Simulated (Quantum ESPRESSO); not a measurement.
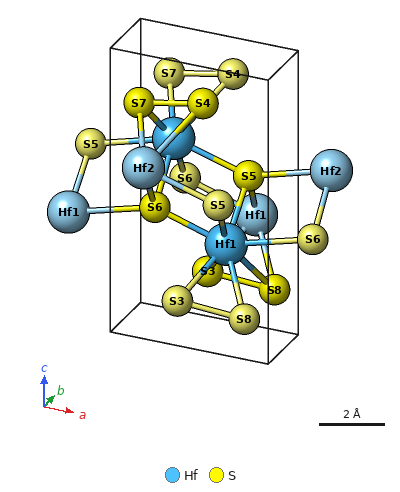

*The structure as given in the input (ball-and-stick view of the cell of the calculation, seen slightly off an axis; neighbours outside the cell are drawn fainter; atoms are numbered from 1 in the order of the input). An atom can appear more than once, as a periodic image.*

## Single-point calculation, with input and output: HfS₃ (part 1 of 3)

- system: HfS₃ (P1, 8 atoms in the cell)
- method: Kohn-Sham DFT of a periodic cell, PBE, JTH 2.0 PBE, no spin polarisation (Quantum ESPRESSO 7.5)

The structure derives from a Materials Project entry.

## Input file
```
&CONTROL
  calculation = 'scf'
  prefix = 'pwscf'
  outdir = './tmp'
  pseudo_dir = './pseudo'
  tprnfor = .true.
  tstress = .true.
  disk_io = 'nowf'
/
&SYSTEM
  ibrav = 0
  nat = 8
  ntyp = 2
  ecutwfc = 45
  ecutrho = 270
  nbnd = 40
  occupations = 'smearing'
  smearing = 'mv'
  degauss = 0.00734986
/
&ELECTRONS
  conv_thr = 1.6d-09
  electron_maxstep = 80
  mixing_beta = 0.5
/
ATOMIC_SPECIES
Hf   178.4900 Hf.GGA_PBE-JTH.UPF
S     32.0600 S.GGA_PBE-JTH.UPF
CELL_PARAMETERS angstrom
   5.1340115123    0.0000000000    0.0000000000
   0.0000000000    3.5988844500    0.0000000000
  -1.2058819440    0.0000000000    9.0894540011
ATOMIC_POSITIONS crystal
Hf     0.6794890000    0.2883380000    0.3559410000
Hf     0.2653530000    0.7103050000    0.6379710000
S      0.4779110000    0.7231910000    0.1921070000
S      0.5403280000    0.2423190000    0.8405470000
S      0.7327140000    0.7503210000    0.5547020000
S      0.2439510000    0.1996560000    0.4462220000
S      0.1359020000    0.2466180000    0.7973690000
S      0.8832630000    0.8210500000    0.1638560000
K_POINTS automatic
5 7 3 0 0 0
```

Launch command:
```bash
OMP_NUM_THREADS=1 mpirun -n 16 pw.x -nk 4 -in pw.in > pw.out
```

## The program's output
```
This program is part of the open-source Quantum ESPRESSO suite
     for quantum simulation of materials; please cite
         "P. Giannozzi et al., J. Phys.:Condens. Matter 21 395502 (2009);
         "P. Giannozzi et al., J. Phys.:Condens. Matter 29 465901 (2017);
         "P. Giannozzi et al., J. Chem. Phys. 152 154105 (2020);
          URL
     in publications or presentations arising from this work. More details at

     file Hf.GGA_PBE-JTH.UPF: wavefunction(s)  5S 5P 6P 5D 0D renormalized
     file S.GGA_PBE-JTH.UPF: wavefunction(s)  3S 0S 3P 0P renormalized

     K-points division:     npool     =       4
     Subspace diagonalization in iterative solution of the eigenvalue problem:
     a serial algorithm will be used

     --------------------
     sticks:   dense  smooth     PW     G-vecs:    dense   smooth      PW
     Min         353     237     68                21227    11558    1793
     Max         354     238     69                21230    11562    1796
     Sum        1413     949    273                84915    46239    7177

     Using Slab Decomposition

     bravais-lattice index     =            0
     lattice parameter (alat)  =       9.7019  a.u.
     unit-cell volume          =    1133.3372 (a.u.)^3
     number of atoms/cell      =            8
     number of atomic types    =            2
     number of electrons       =        60.00
     number of Kohn-Sham states=           40
     kinetic-energy cutoff     =      45.0000  Ry
     charge density cutoff     =     270.0000  Ry
     scf convergence threshold =      1.6E-09
     mixing beta               =       0.5000
     number of iterations used =            8  plain     mixing
     Exchange-correlation= SLA PW PBX PBC
                           (   1   4   3   4   0   0   0)

     celldm(1)=   9.701876  celldm(2)=   0.000000  celldm(3)=   0.000000
     celldm(4)=   0.000000  celldm(5)=   0.000000  celldm(6)=   0.000000

     crystal axes: (cart. coord. in units of alat)
               a(1) = (   1.000000   0.000000   0.000000 )
               a(2) = (   0.000000   0.700989   0.000000 )
               a(3) = (  -0.234881   0.000000   1.770439 )

     reciprocal axes: (cart. coord. in units 2 pi/alat)
               b(1) = (  1.000000 -0.000000  0.132668 )
               b(2) = (  0.000000  1.426556 -0.000000 )
               b(3) = (  0.000000  0.000000  0.564832 )

     PseudoPot. # 1 for Hf read from file:
     Hf.GGA_PBE-JTH.UPF
     Pseudo is Projector augmented-wave + core cor, Zval = 12.0
     Generated using ATOMPAW code
     Shape of augmentation charge: SINC**2
     Using radial grid of 1119 points,  6 beta functions with:
                l(1) =   0
                l(2) =   0
                l(3) =   1
                l(4) =   1
                l(5) =   2
                l(6) =   2
     Q(r) pseudized with 0 coefficients

     PseudoPot. # 2 for S  read from file:
     S.GGA_PBE-JTH.UPF
     Pseudo is Projector augmented-wave + core cor, Zval =  6.0
     Generated using ATOMPAW code
     Shape of augmentation charge: SINC**2
     Using radial grid of  999 points,  4 beta functions with:
                l(1) =   0
                l(2) =   0
                l(3) =   1
                l(4) =   1
     Q(r) pseudized with 0 coefficients

     atomic species   valence    mass     pseudopotential
     Hf               12.00   178.49000     Hf( 1.00)
     S                 6.00    32.06000     S ( 1.00)

     No symmetry found

   Cartesian axes

     site n.     atom                  positions (alat units)
         1        Hf     tau(   1) = (   0.5958852   0.2021217   0.6301718  )
         2        Hf     tau(   2) = (   0.1155057   0.4979158   1.1294887  )
         3        S      tau(   3) = (   0.4327887   0.5069488   0.3401137  )
         4        S      tau(   4) = (   0.3428994   0.1698629   1.4881372  )
         5        S      tau(   5) = (   0.6024250   0.5259666   0.9820660  )
         6        S      tau(   6) = (   0.1391419   0.1399566   0.7900088  )
         7        S      tau(   7) = (  -0.0513849   0.1728765   1.4116931  )
         8        S      tau(   8) = (   0.8447763   0.5755468   0.2900970  )

     number of k points=    53  Marzari-Vanderbilt smearing, width (Ry)=  0.0073
                       cart. coord. in units 2pi/alat
        k(    1) = (   0.0000000   0.0000000   0.0000000), wk =   0.0190476
        k(    2) = (   0.0000000   0.0000000   0.1882772), wk =   0.0380952
        k(    3) = (   0.0000000   0.2037938   0.0000000), wk =   0.0380952
        k(    4) = (   0.0000000   0.2037938   0.1882772), wk =   0.0380952
        k(    5) = (   0.0000000   0.4075875   0.0000000), wk =   0.0380952
        k(    6) = (   0.0000000   0.4075875   0.1882772), wk =   0.0380952
        k(    7) = (   0.0000000   0.6113813   0.0000000), wk =   0.0380952
        k(    8) = (   0.0000000   0.6113813   0.1882772), wk =   0.0380952
        k(    9) = (   0.2000000   0.0000000   0.0265336), wk =   0.0380952
        k(   10) = (   0.2000000   0.0000000   0.2148109), wk =   0.0380952
        k(   11) = (   0.2000000   0.0000000  -0.1617436), wk =   0.0380952
        k(   12) = (   0.2000000   0.2037938   0.0265336), wk =   0.0380952
        k(   13) = (   0.2000000   0.2037938   0.2148109), wk =   0.0380952
        k(   14) = (   0.2000000   0.2037938  -0.1617436), wk =   0.0380952
        k(   15) = (   0.2000000   0.4075875   0.0265336), wk =   0.0380952
        k(   16) = (   0.2000000   0.4075875   0.2148109), wk =   0.0380952
        k(   17) = (   0.2000000   0.4075875  -0.1617436), wk =   0.0380952
        k(   18) = (   0.2000000   0.6113813   0.0265336), wk =   0.0380952
        k(   19) = (   0.2000000   0.6113813   0.2148109), wk =   0.0380952
        k(   20) = (   0.2000000   0.6113813  -0.1617436), wk =   0.0380952
        k(   21) = (   0.4000000   0.0000000   0.0530673), wk =   0.0380952
        k(   22) = (   0.4000000   0.0000000   0.2413445), wk =   0.0380952
        k(   23) = (   0.4000000   0.0000000  -0.1352099), wk =   0.0380952
        k(   24) = (   0.4000000   0.2037938   0.0530673), wk =   0.0380952
        k(   25) = (   0.4000000   0.2037938   0.2413445), wk =   0.0380952
        k(   26) = (   0.4000000   0.2037938  -0.1352099), wk =   0.0380952
        k(   27) = (   0.4000000   0.4075875   0.0530673), wk =   0.0380952
        k(   28) = (   0.4000000   0.4075875   0.2413445), wk =   0.0380952
        k(   29) = (   0.4000000   0.4075875  -0.1352099), wk =   0.0380952
        k(   30) = (   0.4000000   0.6113813   0.0530673), wk =   0.0380952
        k(   31) = (   0.4000000   0.6113813   0.2413445), wk =   0.0380952
        k(   32) = (   0.4000000   0.6113813  -0.1352099), wk =   0.0380952
        k(   33) = (   0.0000000   0.2037938  -0.1882772), wk =   0.0380952
        k(   34) = (   0.0000000   0.4075875  -0.1882772), wk =   0.0380952
        k(   35) = (   0.0000000   0.6113813  -0.1882772), wk =   0.0380952
        k(   36) = (  -0.2000000   0.2037938  -0.0265336), wk =   0.0380952
        k(   37) = (  -0.2000000   0.2037938  -0.2148109), wk =   0.0380952
        k(   38) = (  -0.2000000   0.2037938   0.1617436), wk =   0.0380952
        k(   39) = (  -0.2000000   0.4075875  -0.0265336), wk =   0.0380952
        k(   40) = (  -0.2000000   0.4075875  -0.2148109), wk =   0.0380952
        k(   41) = (  -0.2000000   0.4075875   0.1617436), wk =   0.0380952
        k(   42) = (  -0.2000000   0.6113813  -0.0265336), wk =   0.0380952
        k(   43) = (  -0.2000000   0.6113813  -0.2148109), wk =   0.0380952
        k(   44) = (  -0.2000000   0.6113813   0.1617436), wk =   0.0380952
        k(   45) = (  -0.4000000   0.2037938  -0.0530673), wk =   0.0380952
        k(   46) = (  -0.4000000   0.2037938  -0.2413445), wk =   0.0380952
        k(   47) = (  -0.4000000   0.2037938   0.1352099), wk =   0.0380952
        k(   48) = (  -0.4000000   0.4075875  -0.0530673), wk =   0.0380952
        k(   49) = (  -0.4000000   0.4075875  -0.2413445), wk =   0.0380952
        k(   50) = (  -0.4000000   0.4075875   0.1352099), wk =   0.0380952
        k(   51) = (  -0.4000000   0.6113813  -0.0530673), wk =   0.0380952
        k(   52) = (  -0.4000000   0.6113813  -0.2413445), wk =   0.0380952
        k(   53) = (  -0.4000000   0.6113813   0.1352099), wk =   0.0380952

     Dense  grid:    84915 G-vectors     FFT dimensions: (  54,  36,  96)

     Smooth grid:    46239 G-vectors     FFT dimensions: (  45,  30,  75)

     Check: negative core charge=   -0.000007

     Initial potential from superposition of free atoms

     starting charge      59.9959, renormalised to      60.0000

     negative rho (up, down):  3.207E-01 0.000E+00
     Starting wfcs are   84 randomized atomic wfcs
     Checking if some PAW data can be deallocated...

     Self-consistent Calculation

     iteration #  1     ecut=    45.00 Ry     beta= 0.50
     Davidson diagonalization with overlap
     ethr =  1.00E-02,  avg # of iterations =  2.9

     Threshold (ethr) on eigenvalues was too large:
     Diagonalizing with lowered threshold

     Davidson diagonalization with overlap
     ethr =  5.64E-04,  avg # of iterations =  2.2

     negative rho (up, down):  3.468E-01 0.000E+00

     total energy              =   -1790.72579279 Ry
     estimated scf accuracy    <       0.35017841 Ry

     iteration #  2     ecut=    45.00 Ry     beta= 0.50
     Davidson diagonalization with overlap
     ethr =  5.84E-04,  avg # of iterations =  2.0

     negative rho (up, down):  3.534E-01 0.000E+00

     total energy              =   -1790.79223170 Ry
     estimated scf accuracy    <       0.04622762 Ry

     iteration #  3     ecut=    45.00 Ry     beta= 0.50
     Davidson diagonalization with overlap
     ethr =  7.70E-05,  avg # of iterations =  7.8

     negative rho (up, down):  3.578E-01 0.000E+00

     total energy              =   -1790.79810126 Ry
     estimated scf accuracy    <       0.01795170 Ry

     iteration #  4     ecut=    45.00 Ry     beta= 0.50
     Davidson diagonalization with overlap
     ethr =  2.99E-05,  avg # of iterations =  4.4

     negative rho (up, down):  3.606E-01 0.000E+00

     total energy              =   -1790.80023623 Ry
     estimated scf accuracy    <       0.01248637 Ry

     iteration #  5     ecut=    45.00 Ry     beta= 0.50
     Davidson diagonalization with overlap
     ethr =  2.08E-05,  avg # of iterations =  2.0

     negative rho (up, down):  3.623E-01 0.000E+00

     total energy              =   -1790.80201542 Ry
     estimated scf accuracy    <       0.00085451 Ry

     iteration #  6     ecut=    45.00 Ry     beta= 0.50
     Davidson diagonalization with overlap
     ethr =  1.42E-06,  avg # of iterations =  6.5

     negative rho (up, down):  3.625E-01 0.000E+00

     total energy              =   -1790.80213956 Ry
     estimated scf accuracy    <       0.00031845 Ry

     iteration #  7     ecut=    45.00 Ry     beta= 0.50
     Davidson diagonalization with overlap
     ethr =  5.31E-07,  avg # of iterations =  2.0

     negative rho (up, down):  3.625E-01 0.000E+00

     total energy              =   -1790.80219509 Ry
     estimated scf accuracy    <       0.00001617 Ry

     iteration #  8     ecut=    45.00 Ry     beta= 0.50
     Davidson diagonalization with overlap
     ethr =  2.70E-08,  avg # of iterations =  2.6

     negative rho (up, down):  3.624E-01 0.000E+00

     total energy              =   -1790.80219905 Ry
     estimated scf accuracy    <       0.00000292 Ry

     iteration #  9     ecut=    45.00 Ry     beta= 0.50
     Davidson diagonalization with overlap
     ethr =  4.86E-09,  avg # of iterations =  2.1

     negative rho (up, down):  3.624E-01 0.000E+00

     total energy              =   -1790.80219956 Ry
     estimated scf accuracy    <       0.00000058 Ry

     iteration # 10     ecut=    45.00 Ry     beta= 0.50
     Davidson diagonalization with overlap
     ethr =  9.70E-10,  avg # of iterations =  2.4

     negative rho (up, down):  3.624E-01 0.000E+00

     total energy              =   -1790.80219972 Ry
     estimated scf accuracy    <       0.00000003 Ry

     iteration # 11     ecut=    45.00 Ry     beta= 0.50
     Davidson diagonalization with overlap
     ethr =  4.26E-11,  avg # of iterations =  4.7

     negative rho (up, down):  3.624E-01 0.000E+00

     total energy              =   -1790.80219973 Ry
     estimated scf accuracy    <          6.0E-09 Ry

     iteration # 12     ecut=    45.00 Ry     beta= 0.50
     Davidson diagonalization with overlap
     ethr =  9.93E-12,  avg # of iterations =  2.1

     negative rho (up, down):  3.624E-01 0.000E+00

     End of self-consistent calculation

          k = 0.0000 0.0000 0.0000 (  5781 PWs)   bands (ev):

   -54.2664 -54.2370 -23.0147 -22.9839 -22.9024 -22.8840 -22.8647 -22.8129
    -7.4165  -6.9329  -5.4139  -4.2107  -2.6440  -2.3959   1.9459   2.1254
     2.6812   2.8028   3.4477   3.9541   4.3181   4.7571   5.2401   6.2568
     6.7824   6.9532   7.0483   7.1116   7.3767   7.7433   8.8695   9.5314
    10.4686  10.9803  11.2652  11.3949  11.7091  12.2014  12.3576  12.5717

          k = 0.0000 0.0000 0.1883 (  5774 PWs)   bands (ev):

   -54.2664 -54.2370 -23.0146 -22.9839 -22.9024 -22.8839 -22.8647 -22.8129
    -7.3764  -6.9967  -5.3799  -4.2109  -2.6451  -2.4019   1.9749   2.1323
     2.4513   2.7262   3.7605   3.9691   4.2871   4.9949   5.2738   6.1037
     6.6135   6.8399   6.9980   7.1893   7.3683   7.7606   8.8535   9.5690
    10.4734  10.9404  11.1653  11.4041  11.8732  12.1941  12.3045  12.5867

          k = 0.0000 0.2038 0.0000 (  5785 PWs)   bands (ev):

   -54.2657 -54.2362 -23.0093 -22.9835 -22.9126 -22.9022 -22.8904 -22.8107
    -7.3078  -6.8593  -5.3738  -4.2032  -2.6050  -2.3510   2.0589   2.1444
     2.8104   2.9152   3.3866   3.9168   4.1914   4.5177   4.8349   6.1507
     6.2410   6.6307   6.8123   7.0062   7.0926   7.5103   9.4375   9.8254
    10.5478  10.9178  11.3952  11.6698  11.8082  12.0374  12.3367  12.4555

          k = 0.0000 0.2038 0.1883 (  5787 PWs)   bands (ev):

   -54.2657 -54.2362 -23.0093 -22.9835 -22.9126 -22.9022 -22.8904 -22.8107
    -7.2794  -6.9035  -5.3522  -4.2032  -2.6040  -2.3559   2.0914   2.1915
     2.5462   2.8480   3.7016   3.9230   4.1469   4.5309   4.9388   6.0746
     6.1991   6.6050   6.8496   6.9444   7.0670   7.4944   9.3530  10.0495
    10.5592  10.9351  11.3648  11.6114  11.7910  12.0173  12.3711  12.5980

          k = 0.0000 0.4076 0.0000 (  5776 PWs)   bands (ev):

   -54.2640 -54.2345 -23.0219 -22.9844 -22.9713 -22.9378 -22.8895 -22.8056
    -7.0863  -6.6868  -5.2134  -4.2302  -2.5151  -2.2432   2.1345   2.4035
     2.8319   3.1458   3.3311   3.5701   3.8355   4.2546   4.6104   5.5547
     5.6589   5.9900   6.3542   6.5672   6.7595   7.1150  10.2181  10.3726
    10.7168  11.0459  11.6374  11.8806  12.0295  12.2225  12.3706  12.6921

          k = 0.0000 0.4076 0.1883 (  5781 PWs)   bands (ev):

   -54.2640 -54.2345 -23.0219 -22.9844 -22.9713 -22.9378 -22.8895 -22.8056
    -7.0802  -6.6954  -5.2105  -4.2306  -2.5141  -2.2438   2.1326   2.4738
     2.9119   3.0279   3.2468   3.6054   3.7654   4.2747   4.6064   5.5747
     5.6669   6.1327   6.3467   6.5653   6.7553   7.0536  10.2038  10.4409
    10.7156  11.0684  11.6211  11.7936  12.0260  12.1752  12.3491  12.7685

          k = 0.0000 0.6114 0.0000 (  5788 PWs)   bands (ev):

   -54.2627 -54.2332 -23.0639 -23.0321 -22.9678 -22.9408 -22.8844 -22.8014
    -6.9427  -6.5450  -4.8998  -4.3963  -2.4407  -2.1489   2.2980   2.4721
     2.5333   2.9160   3.3718   3.5271   3.8278   4.3297   4.6331   4.8608
     5.5222   5.6319   5.9100   6.0448   6.6034   7.0959  10.4126  10.8948
    11.2150  11.3414  11.6784  11.8554  12.0261  12.2521  12.3718  12.6346

          k = 0.0000 0.6114 0.1883 (  5784 PWs)   bands (ev):

   -54.2627 -54.2332 -23.0639 -23.0321 -22.9678 -22.9408 -22.8844 -22.8014
    -6.9432  -6.5442  -4.8998  -4.3961  -2.4433  -2.1465   2.3187   2.4220
     2.6123   2.7700   3.4203   3.5731   3.8489   4.4568   4.5192   4.8766
     5.4603   5.6385   5.9154   6.0451   6.6596   7.0270  10.4070  10.9121
    11.1595  11.3626  11.6317  11.8546  12.0536  12.2172  12.3399  12.7203

          k = 0.2000 0.0000 0.0265 (  5787 PWs)   bands (ev):

   -54.2664 -54.2370 -23.0127 -22.9880 -22.9015 -22.8840 -22.8653 -22.8140
    -7.3385  -6.8702  -5.3143  -4.3307  -2.9254  -2.6304   2.0238   2.4104
     3.0834   3.2930   3.5043   3.9720   4.3463   4.8232   5.2692   5.8733
     6.1242   6.5902   7.0358   7.2970   7.4146   7.7710   8.9766   9.4853
    10.4116  10.6437  10.9086  11.1321  11.6187  11.8249  12.5109  12.7314

          k = 0.2000 0.0000 0.2148 (  5789 PWs)   bands (ev):

   -54.2664 -54.2370 -23.0126 -22.9881 -22.9015 -22.8840 -22.8653 -22.8140
    -7.3004  -6.9297  -5.2835  -4.3326  -2.9193  -2.6382   1.8971   2.5545
     2.8215   3.3152   3.7101   3.9827   4.3099   5.1635   5.3062   5.8473
     6.0224   6.5509   6.8297   7.2423   7.3643   7.7584   8.9552   9.5247
    10.4396  10.6173  10.9091  11.2103  11.6780  11.8078  12.5095  12.6680

          k = 0.2000 0.0000-0.1617 (  5785 PWs)   bands (ev):

   -54.2664 -54.2370 -23.0127 -22.9880 -22.9015 -22.8840 -22.8653 -22.8140
    -7.3155  -6.9061  -5.2969  -4.3317  -2.9324  -2.6186   1.9059   2.5556
     2.9135   3.2701   3.6036   3.9815   4.3233   4.9956   5.3008   5.8558
     6.3069   6.6141   6.9748   7.0623   7.3220   7.7230   8.9675   9.5068
    10.3716  10.6616  10.8915  11.2494  11.5877  11.8877  12.4703  12.7714

          k = 0.2000 0.2038 0.0265 (  5776 PWs)   bands (ev):

   -54.2657 -54.2362 -23.0072 -22.9870 -22.9115 -22.9045 -22.8897 -22.8117
    -7.2368  -6.7920  -5.2778  -4.3002  -2.8871  -2.5923   2.1495   2.5712
     3.0727   3.2190   3.5433   3.9244   4.1438   4.6653   4.9043   5.4696
     6.0519   6.4019   6.7282   7.0442   7.2355   7.5079   9.5622   9.8168
    10.3794  10.6880  11.0897  11.2720  11.5244  11.9848  12.2485  12.5018

          k = 0.2000 0.2038 0.2148 (  5789 PWs)   bands (ev):

   -54.2657 -54.2362 -23.0072 -22.9870 -22.9115 -22.9046 -22.8897 -22.8117
    -7.2098  -6.8334  -5.2583  -4.3009  -2.8833  -2.5962   2.0857   2.6426
     2.9461   3.1788   3.7291   3.8896   4.1049   4.7017   5.0517   5.5008
     6.0078   6.2989   6.7609   7.0708   7.1752   7.3937   9.5220   9.9946
    10.4474  10.7276  11.0357  11.2269  11.5395  11.8927  12.2231  12.6255

          k = 0.2000 0.2038-0.1617 (  5777 PWs)   bands (ev):

   -54.2657 -54.2362 -23.0072 -22.9870 -22.9115 -22.9046 -22.8897 -22.8117
    -7.2183  -6.8204  -5.2656  -4.3002  -2.8911  -2.5853   2.0750   2.7330
     2.8930   3.2425   3.5778   3.9248   4.0826   4.7468   4.9788   5.4568
     6.0596   6.3799   6.8570   7.0171   7.1192   7.4667   9.5489   9.9377
    10.3794  10.6130  11.0478  11.3080  11.5091  11.8753  12.2455  12.6121

          k = 0.2000 0.4076 0.0265 (  5778 PWs)   bands (ev):
```

Time and hardware: the PBE single point behind this (8 atoms in its input) took 42 s (wall time) on 16 MPI ranks of Arm Neoverse N1.
